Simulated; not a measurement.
Run report: AlN, geometry relaxation (part 1 of 2)

- system: AlN (4 atoms in the cell)
- method: DFT PBE, scalar-relativistic, plane waves, PAW, no spin polarisation

The structure was made by swapping elements on the sites of another compound; it need not be a known phase. It belongs to a series of runs on one base structure; here: As -> N, In -> Al on all its sites, cell and atoms relaxed. Figures and captions count atoms from 1; the log counts them from 0 in places.

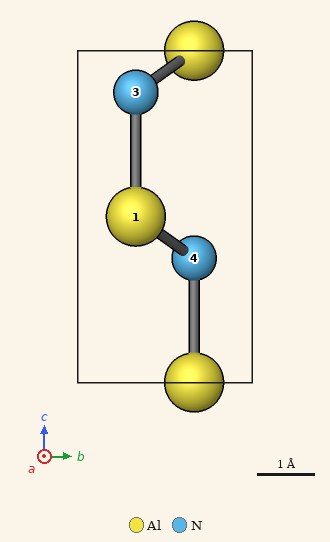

Figure 1. The structure as given in the input (ball-and-stick view of the cell of the calculation, along the a axis; atoms are numbered from 1 in the order of the input). Near neighbours in the crystal (not all of them lie inside the picture): Al has 4 N at 2.19 to 2.20 Å; N has 4 Al at 2.19 to 2.20 Å.

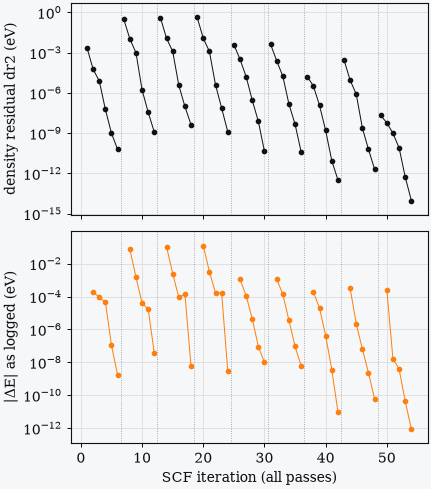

Figure 2. Convergence of the self-consistent field: density residual dr2 and size of the energy change against the SCF iteration. The dotted lines part the SCF passes of the relaxation: geometry steps, rejected trials and re-solves on a re-selected basis. The 9 passes take 6 iterations each, 54 in all.

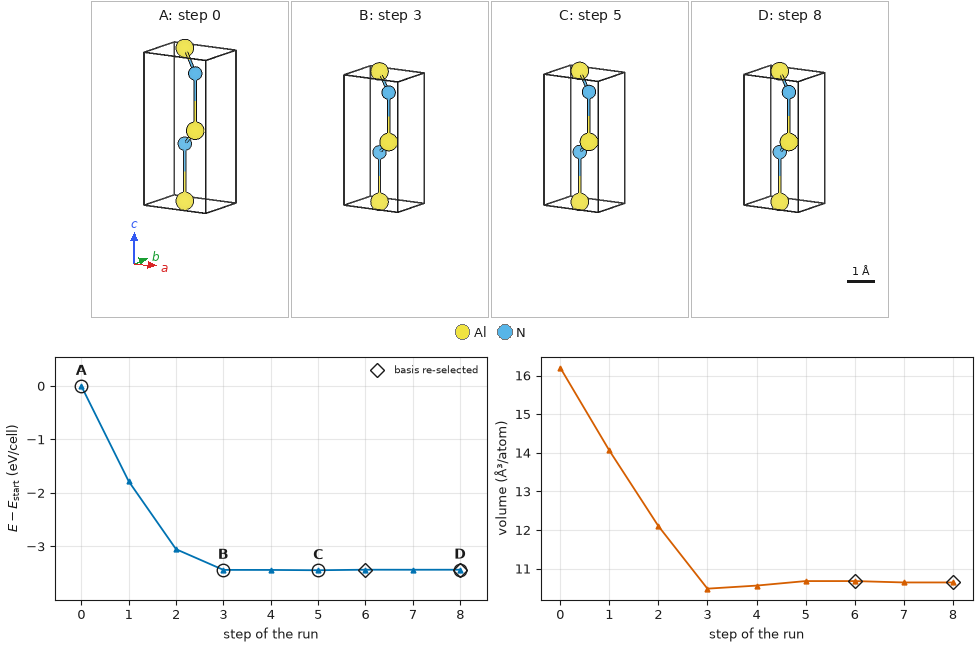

Figure 3. Frames of the relaxation (ball-and-stick view of the cell of the calculation, seen slightly off an axis) above the curves, on which the letters mark them (the first geometry is step 0 here and step 1 in the log).

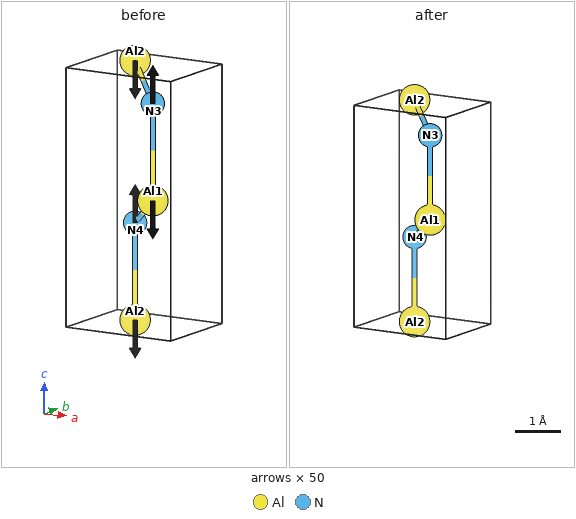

Figure 4. Before (left) and after (right) the relaxation, at one scale (ball-and-stick view of the cell of the calculation, seen slightly off an axis). The black arrows give the displacements (without the part carried along by the change of the cell), magnified 50 times. The largest moves relative to the cell, 0.018 Å, are those of Al1, Al2, N3 and N4. Largest moves by element: N 0.018 Å, Al 0.018 Å. The volume changes by −34.3 %, with a = b 3.571 → 3.131 Å (−12.3 %), c 5.869 → 5.017 Å (−14.5 %). Distances before and after: Al1–N4 2.190 → 1.903 Å, Al1–N3 2.198 → 1.914 Å. The space group stays P6_3mc (No. 186). Over 6 geometry steps the energy falls by 3.435 eV per cell of the calculation. The largest force component goes from 0.16 to 0.0041 eV/Å. The pressure goes from −34.37 to −0.01 GPa. The basis was re-selected once at an unchanged geometry, which shifts the energy a little without any move. The energy change given includes the shifts at the re-selections in mid-walk, which come without any move. A last SCF at the same geometry on a re-selected plane-wave basis shifts the energy by +0.4 meV per cell of the calculation. (Atoms are counted from 1 in the order of the input.)

The input and output of the run follow.

Input file:
```yaml
crystal:
  lattice:
    - [3.5714291896, 0.0, 0.0]
    - [-1.7857145948, 3.092948406, 0.0]
    - [0.0, 0.0, 5.868658331]
  atoms:
    - { symbol: Al, position: [0.6666666667, 0.3333333333, 0.5004906677] }
    - { symbol: Al, position: [0.3333333333, 0.6666666667, 0.0004906677] }
    - { symbol: "N", position: [0.6666666667, 0.3333333333, 0.8750093323] }
    - { symbol: "N", position: [0.3333333333, 0.6666666667, 0.3750093323] }
basis:
  ecutwfc: 420
kpoints:
  mp_grid: { grid: [6, 6, 4] }
hamiltonian:
  xc: pbe
scf:
  occupations: { method: gaussian, width: 0.1 }
output:
  forces: true
  stress: true
  eigenvalues: true
relax:
  adjacent_minimum: "off"
  f_tol: 0.05
  max_steps: 60
  cell: { stress_tol: 0.5 }
```

Launched with:
```bash
dft run input.yaml --threads 1 --pin off --max-ram 2560MiB --backend cpu --events-out ev --progress --plain --runs-dir out
```

What the program printed:
```
Engine: dft, x86_64-unknown-linux-gnu
Pseudopotentials: kind: paw
Pseudopotential: Al, paw, valence charge 3, recommended cutoff 420 eV (normal), Al.paw
Pseudopotential: N, paw, valence charge 5, recommended cutoff 420 eV (normal), N.paw
Functional definition: PBE
  parameter kappa = 0.804
  parameter beta = 0.06672455060314922
  exchange = pbe_x(kappa = kappa, mu = beta*pi^2/3)
  correlation = pbe_c(beta = beta)
Crystal: 4 atoms, lattice volume = 64.827 Å³
Basis set: ecut = 420 eV, 1273 PW (Γ), exchange–correlation on 48×48×80 points (8 copies of the dense FFT grid, shifted against one another)
Bands: 12, of which v1, the nominal top of the filled ones, is band 8 counted from 1 (7 counted from 0)
Symmetry: 12 space group operations
Space group: P63mc (ITA 186), of the structure as read, at distance tolerance 4.0e-5 Å
k-points: 21 of 144 (time reversal used)
Non-local potential: Al, projectors of the file, l = 0: 2, l = 1: 2, l = 2: 1
Non-local potential: N, projectors of the file, l = 0: 2, l = 1: 2, l = 2: 1
PAW form: soft (Blöchl's): semilocal exchange-correlation on the pseudo side does not see the compensation charge
PAW one-centre angular grid: Al, 110 points (default); XC on 64 Gauss nodes
PAW one-centre angular grid: N, 110 points (default); XC on 64 Gauss nodes
Initial density: superposition of atomic densities (neutral atoms: chi_scale 0, normalization atom), corrected by the library's trained network
Initial wavefunctions: pseudopotential atomic-orbital guess
Functional: x = pbe(κ = 0.804, μ = 0.2195149727645171), c = pbe(β = 0.06672455060314922)
SCF iter   1: F=—  HF=-1845.071250 eV  |F-HF|=—  |Δ(HF+E_count)|=         —  Δρ=1.90e-3  dr2=2.32e-3  ethr=1.77e-3  ⟨swp⟩=5.5  Hψ=1573  notcnv=0
preconditioner: auto → none  [insulator: Δε(μ)=0.897 eV  Ē_g=9.826 eV  σ=0.100 eV  W_gap=1.00  n_scr=10 (ndim 8)  ℏωp=18.4 eV  f_vac=0.000  D(μ)=0.00/eV (n_scr^D=0)  ε∞_Penn≈4.5]
SCF iter   2: F=—  HF=-1845.071443 eV  |F-HF|=—  |Δ(HF+E_count)|=   1.93e-4  Δρ=4.13e-4  dr2=5.67e-5  ethr=1.45e-5  ⟨swp⟩=2.3  Hψ=574  notcnv=0
SCF iter   3: F=—  HF=-1845.071531 eV  |F-HF|=—  |Δ(HF+E_count)|=   8.77e-5  Δρ=1.68e-4  dr2=7.94e-6  ethr=3.54e-7  ⟨swp⟩=2.3  Hψ=403  notcnv=0
iter 4 did not close the SCF: its close was put off for the readings that it lacked (scf_convergence_deferred on its scf_iter line)
SCF iter   4: F=-1845.071576 eV  HF=-1845.071576 eV  |F-HF|=9.04e-8  |Δ(HF+E_count)|=   4.57e-5  Δρ=9.10e-6  dr2=5.98e-8  ethr=4.96e-8  ⟨swp⟩=2.0  Hψ=420  notcnv=0
iter 5 did not close the SCF: its close was put off for the readings that it lacked (scf_convergence_deferred on its scf_iter line)
SCF iter   5: F=-1845.071576 eV  HF=-1845.071576 eV  |F-HF|=1.30e-9  |Δ(HF+E_count)|=   1.09e-7  Δρ=1.18e-6  dr2=9.72e-10  ethr=3.74e-10  ⟨swp⟩=2.0  Hψ=396  notcnv=0
SCF iter   6: F=-1845.071576 eV  HF=-1845.071576 eV  |F-HF|=1.96e-11  |Δ(HF+E_count)|=   1.65e-9  Δρ=3.89e-7  dr2=6.20e-11  ethr=6.08e-12  ⟨swp⟩=1.0  Hψ=762  notcnv=0
SCF 1 converged in 6 iterations: F = -1845.071576 eV  dr2 = 6.20e-11
  greatest PAW one-centre occupation: 0.783 electrons in one spin orbital (limit 2), on the N atom at site 3 (counted from 0), in its partial waves of l = 0
relax step   1: F+E_penalty+E_count = -1845.07157642 eV  Δ(F+E_penalty+E_count) = +0.000e0 eV  max|allowed force component| = 1.639e-1 eV/Å  Δτ_max = 0.0000 Å  P = -34.368 GPa  Ω = 64.827 Å³  (6 SCF iters, dr2 threshold 1.00e-7 eV, accepted)
Crystal: 4 atoms, lattice volume = 56.254 Å³
Basis set: ecut = 420 eV, 1099 PW (Γ), exchange–correlation on 48×48×80 points (8 copies of the dense FFT grid, shifted against one another)
Initial density: handed on by an earlier stage of this run
Initial wavefunctions: those handed on with the density
iter 1 solved again at ethr=1.94e-3 eV; its pass at ethr=3.10e-3 eV (dr2=3.10e-1 eV) is discarded
SCF iter   1: F=—  HF=-1846.929913 eV  |F-HF|=—  |Δ(HF+E_count)|=         —  Δρ=2.03e-2  dr2=3.13e-1  ethr=1.94e-3  ⟨swp⟩=1.0  Hψ=1852  notcnv=0
preconditioner: auto → none  [insulator: Δε(μ)=2.085 eV  Ē_g=11.001 eV  σ=0.100 eV  W_gap=1.00  n_scr=8 (ndim 8)  ℏωp=19.8 eV  f_vac=0.000  D(μ)=0.00/eV (n_scr^D=0)  ε∞_Penn≈4.2]
SCF iter   2: F=—  HF=-1846.854135 eV  |F-HF|=—  |Δ(HF+E_count)|=   7.58e-2  Δρ=3.84e-3  dr2=1.07e-2  ethr=1.94e-3  ⟨swp⟩=2.3  Hψ=448  notcnv=0
SCF iter   3: F=—  HF=-1846.852648 eV  |F-HF|=—  |Δ(HF+E_count)|=   1.49e-3  Δρ=1.43e-3  dr2=9.81e-4  ethr=6.72e-5  ⟨swp⟩=2.0  Hψ=401  notcnv=0
SCF iter   4: F=—  HF=-1846.852687 eV  |F-HF|=—  |Δ(HF+E_count)|=   3.95e-5  Δρ=7.37e-5  dr2=1.67e-6  ethr=6.13e-6  ⟨swp⟩=2.0  Hψ=411  notcnv=0
SCF iter   5: F=—  HF=-1846.852704 eV  |F-HF|=—  |Δ(HF+E_count)|=   1.67e-5  Δρ=1.08e-5  dr2=3.56e-8  ethr=1.04e-8  ⟨swp⟩=2.2  Hψ=404  notcnv=0
SCF iter   6: F=-1846.852704 eV  HF=-1846.852704 eV  |F-HF|=1.10e-10  |Δ(HF+E_count)|=   3.49e-8  Δρ=1.75e-6  dr2=1.17e-9  ethr=2.23e-10  ⟨swp⟩=1.4  Hψ=783  notcnv=0
SCF 2 converged in 6 iterations: F = -1846.852704 eV  dr2 = 1.17e-9
  greatest PAW one-centre occupation: 0.780 electrons in one spin orbital (limit 2), on the N atom at site 3 (counted from 0), in its partial waves of l = 0
relax step   2: F+E_penalty+E_count = -1846.85270421 eV  Δ(F+E_penalty+E_count) = -1.781e0 eV  max|allowed force component| = 1.099e-1 eV/Å  Δτ_max = 0.0052 Å  P = -30.448 GPa  Ω = 56.254 Å³  energy of the carried Pulay correction = +1.587e-2 eV  (6 SCF iters, dr2 threshold 4.00e-7 eV, accepted)
Crystal: 4 atoms, lattice volume = 48.422 Å³
Basis set: ecut = 420 eV, 953 PW (Γ), exchange–correlation on 48×48×80 points (8 copies of the dense FFT grid, shifted against one another)
iter 1 solved again at ethr=2.42e-3 eV; its pass at ethr=3.10e-3 eV (dr2=3.88e-1 eV) is discarded
SCF iter   1: F=—  HF=-1848.230061 eV  |F-HF|=—  |Δ(HF+E_count)|=         —  Δρ=2.55e-2  dr2=3.91e-1  ethr=2.42e-3  ⟨swp⟩=1.0  Hψ=1843  notcnv=0
preconditioner: auto → none  [insulator: Δε(μ)=3.239 eV  Ē_g=12.164 eV  σ=0.100 eV  W_gap=1.00  n_scr=8 (ndim 8)  ℏωp=21.3 eV  f_vac=0.000  D(μ)=0.00/eV (n_scr^D=0)  ε∞_Penn≈4.1]
SCF iter   2: F=—  HF=-1848.125276 eV  |F-HF|=—  |Δ(HF+E_count)|=   1.05e-1  Δρ=4.55e-3  dr2=1.15e-2  ethr=2.42e-3  ⟨swp⟩=2.3  Hψ=458  notcnv=0
SCF iter   3: F=—  HF=-1848.122790 eV  |F-HF|=—  |Δ(HF+E_count)|=   2.49e-3  Δρ=1.77e-3  dr2=1.25e-3  ethr=7.17e-5  ⟨swp⟩=1.9  Hψ=402  notcnv=0
SCF iter   4: F=—  HF=-1848.122702 eV  |F-HF|=—  |Δ(HF+E_count)|=   8.82e-5  Δρ=1.15e-4  dr2=3.71e-6  ethr=7.84e-6  ⟨swp⟩=2.0  Hψ=420  notcnv=0
SCF iter   5: F=—  HF=-1848.122840 eV  |F-HF|=—  |Δ(HF+E_count)|=   1.38e-4  Δρ=1.65e-5  dr2=9.74e-8  ethr=2.50e-9  ⟨swp⟩=3.7  Hψ=1371  notcnv=0
SCF iter   6: F=-1848.122840 eV  HF=-1848.122840 eV  |F-HF|=1.54e-9  |Δ(HF+E_count)|=   5.90e-9  Δρ=3.37e-6  dr2=4.23e-9  ethr=6.09e-10  ⟨swp⟩=2.0  Hψ=877  notcnv=0
SCF 3 converged in 6 iterations: F = -1848.122840 eV  dr2 = 4.23e-9
  greatest PAW one-centre occupation: 0.781 electrons in one spin orbital (limit 2), on the N atom at site 3 (counted from 0), in its partial waves of l = 0
relax step   3: F+E_penalty+E_count = -1848.12284010 eV  Δ(F+E_penalty+E_count) = -1.270e0 eV  max|allowed force component| = 6.419e-2 eV/Å  Δτ_max = 0.0044 Å  P = -18.840 GPa  Ω = 48.422 Å³  energy of the carried Pulay correction = +3.247e-2 eV  (6 SCF iters, dr2 threshold 4.00e-7 eV, accepted)
Crystal: 4 atoms, lattice volume = 41.939 Å³
Basis set: ecut = 420 eV, 833 PW (Γ), exchange–correlation on 48×48×80 points (8 copies of the dense FFT grid, shifted against one another)
iter 1 solved again at ethr=2.62e-3 eV; its pass at ethr=3.10e-3 eV (dr2=4.19e-1 eV) is discarded
SCF iter   1: F=—  HF=-1848.636214 eV  |F-HF|=—  |Δ(HF+E_count)|=         —  Δρ=2.96e-2  dr2=4.22e-1  ethr=2.62e-3  ⟨swp⟩=1.0  Hψ=1814  notcnv=0
preconditioner: auto → none  [insulator: Δε(μ)=4.419 eV  Ē_g=13.293 eV  σ=0.100 eV  W_gap=1.00  n_scr=2 (ndim 8)  ℏωp=22.9 eV  f_vac=0.000  D(μ)=0.00/eV (n_scr^D=0)  ε∞_Penn≈4.0]
SCF iter   2: F=—  HF=-1848.512838 eV  |F-HF|=—  |Δ(HF+E_count)|=   1.23e-1  Δρ=5.11e-3  dr2=1.18e-2  ethr=2.62e-3  ⟨swp⟩=2.4  Hψ=459  notcnv=0
SCF iter   3: F=—  HF=-1848.509588 eV  |F-HF|=—  |Δ(HF+E_count)|=   3.25e-3  Δρ=1.98e-3  dr2=1.23e-3  ethr=7.40e-5  ⟨swp⟩=1.9  Hψ=408  notcnv=0
SCF iter   4: F=—  HF=-1848.509427 eV  |F-HF|=—  |Δ(HF+E_count)|=   1.62e-4  Δρ=1.34e-4  dr2=4.01e-6  ethr=7.70e-6  ⟨swp⟩=2.0  Hψ=420  notcnv=0
SCF iter   5: F=—  HF=-1848.509595 eV  |F-HF|=—  |Δ(HF+E_count)|=   1.68e-4  Δρ=1.50e-5  dr2=7.45e-8  ethr=2.50e-9  ⟨swp⟩=3.9  Hψ=1313  notcnv=0
SCF iter   6: F=-1848.509595 eV  HF=-1848.509595 eV  |F-HF|=8.50e-11  |Δ(HF+E_count)|=   2.90e-9  Δρ=2.12e-6  dr2=1.28e-9  ethr=4.66e-10  ⟨swp⟩=2.0  Hψ=811  notcnv=0
SCF 4 converged in 6 iterations: F = -1848.509595 eV  dr2 = 1.28e-9
  greatest PAW one-centre occupation: 0.787 electrons in one spin orbital (limit 2), on the N atom at site 3 (counted from 0), in its partial waves of l = 0
relax step   4: F+E_penalty+E_count = -1848.50959483 eV  Δ(F+E_penalty+E_count) = -3.868e-1 eV  max|allowed force component| = 7.840e-2 eV/Å  Δτ_max = 0.0059 Å  P = +3.467 GPa  Ω = 41.939 Å³  energy of the carried Pulay correction = +4.807e-2 eV  (6 SCF iters, dr2 threshold 4.00e-7 eV, accepted)
Crystal: 4 atoms, lattice volume = 42.256 Å³
iter 1 solved again at ethr=2.46e-5 eV; its pass at ethr=3.10e-3 eV (dr2=3.93e-3 eV) is discarded
SCF iter   1: F=—  HF=-1848.511341 eV  |F-HF|=—  |Δ(HF+E_count)|=         —  Δρ=2.88e-3  dr2=3.92e-3  ethr=2.46e-5  ⟨swp⟩=1.1  Hψ=1721  notcnv=0
preconditioner: auto → none  [insulator: Δε(μ)=3.995 eV  Ē_g=13.030 eV  σ=0.100 eV  W_gap=1.00  n_scr=8 (ndim 8)  ℏωp=22.8 eV  f_vac=0.000  D(μ)=0.00/eV (n_scr^D=0)  ε∞_Penn≈4.1]
SCF iter   2: F=—  HF=-1848.510221 eV  |F-HF|=—  |Δ(HF+E_count)|=   1.12e-3  Δρ=9.38e-4  dr2=3.26e-4  ethr=2.45e-5  ⟨swp⟩=2.4  Hψ=414  notcnv=0
SCF iter   3: F=—  HF=-1848.510335 eV  |F-HF|=—  |Δ(HF+E_count)|=   1.14e-4  Δρ=2.65e-4  dr2=1.65e-5  ethr=2.04e-6  ⟨swp⟩=2.0  Hψ=411  notcnv=0
iter 4 did not close the SCF: its close was put off for the readings that it lacked (scf_convergence_deferred on its scf_iter line)
SCF iter   4: F=-1848.510340 eV  HF=-1848.510340 eV  |F-HF|=1.13e-8  |Δ(HF+E_count)|=   4.49e-6  Δρ=3.57e-5  dr2=2.92e-7  ethr=1.03e-7  ⟨swp⟩=2.0  Hψ=420  notcnv=0
iter 5 did not close the SCF: its close was put off for the readings that it lacked (scf_convergence_deferred on its scf_iter line)
SCF iter   5: F=-1848.510340 eV  HF=-1848.510340 eV  |F-HF|=8.77e-9  |Δ(HF+E_count)|=   9.11e-8  Δρ=7.00e-6  dr2=7.52e-9  ethr=1.82e-9  ⟨swp⟩=2.3  Hψ=398  notcnv=0
SCF iter   6: F=-1848.510340 eV  HF=-1848.510340 eV  |F-HF|=7.53e-11  |Δ(HF+E_count)|=   9.75e-9  Δρ=4.98e-7  dr2=4.36e-11  ethr=4.70e-11  ⟨swp⟩=1.5  Hψ=782  notcnv=0
SCF 5 converged in 6 iterations: F = -1848.510340 eV  dr2 = 4.36e-11
relax step   5: F+E_penalty+E_count = -1848.51033966 eV  Δ(F+E_penalty+E_count) = -7.448e-4 eV  max|allowed force component| = 1.636e-1 eV/Å  Δτ_max = 0.0193 Å  P = +1.708 GPa  Ω = 42.256 Å³  energy of the carried Pulay correction = +4.726e-2 eV  (6 SCF iters, dr2 threshold 4.00e-7 eV, accepted)
Crystal: 4 atoms, lattice volume = 42.724 Å³
iter 1 solved again at ethr=2.63e-5 eV; its pass at ethr=3.10e-3 eV (dr2=4.20e-3 eV) is discarded
```

Cost: the PBE cell relaxation behind this (4 atoms in its input) took 9.9 s of wall time on one thread of Intel Xeon 6975P-C (Granite Rapids), with a peak memory of 0.38 GiB. The host was shared with other jobs. The program was a development build.
